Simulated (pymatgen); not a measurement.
# NaCrS₂O₈ in two crystal structures

NaCrS₂O₈ is shown here in two structures: monoclinic C2/m with a = 8.111 Å, b = 5.190 Å, c = 7.472 Å and β = 93.0°, and orthorhombic Pnma with a = 14.273 Å, b = 5.164 Å and c = 8.238 Å; both cells were computed by DFT. Both are simulations from the crystal structure: Cu Kα radiation (1.5418 Å), from 1° to 40°, kinematic theory, the atoms at rest. Lines under 1 % of the strongest are left out.

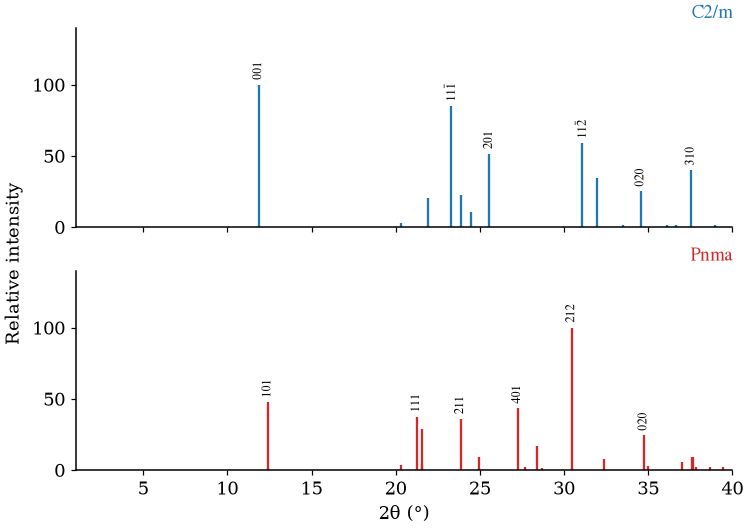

A line at 31.08° (59 %) points to C2/m: Pnma has none within 0.6° of it. A line at 30.45° (100 %) points to Pnma: C2/m has none within 0.6° of it. The C2/m form takes 13.1 Å³ an atom, the Pnma form 12.6 Å³. The simulation doesn't tell which of the two is stable.

Wall times of the underlying runs (pymatgen, X-ray powder pattern, NaCrS2O8): 2 runs, 1.4 s each, on 1 thread of Arm Neoverse V1, shared host.
